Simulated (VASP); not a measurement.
# SiO₂: density of states

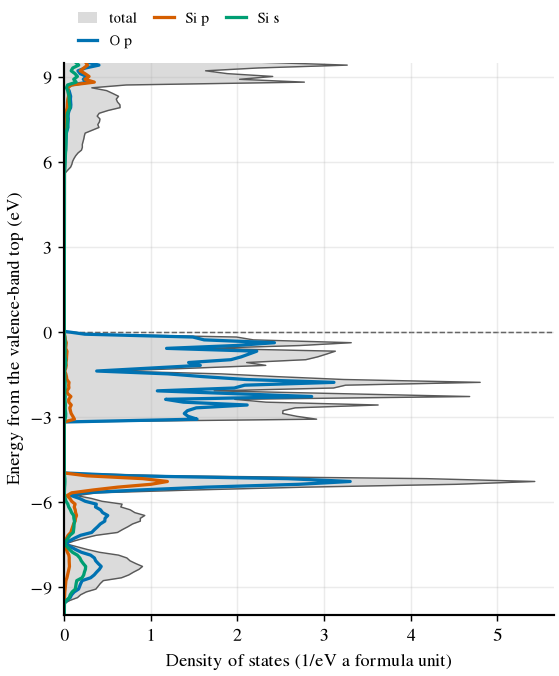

Cristobalite (SiO₂) (space group P4₁2₁2, No. 92), with a = 5.088 Å and c = 7.099 Å. A PBE calculation by VASP (7 × 7 × 5 k-points). The cell was relaxed with PBE. Zero is the top of the valence band.

A gap of 5.50 eV parts the filled from the empty states on this mesh. The filled states reach without a break from zero down to about −3.1 eV and hold 8 electrons a formula unit; taken together they are mostly O p (about 65 %). The next group, from −9.5 to −5.1 eV, holds 4 electrons: mostly O p (about 55 %), then Si p (15 %). The run's other 4 electrons a formula unit lie deeper. Gaps from PBE tend to fall short of measured ones. The curves by orbital and the shares of the total count only what lies inside spheres round the atoms; the rest lies between them. SiO₂ usually takes another structure.

Run time: 43 s on 8 MPI ranks of AMD EPYC 7R43 (Zen 3), shared host (VASP, SCF and DOS, PBE, SiO2, 12 atoms, k-mesh 7×7×5, cutoff 520 eV).
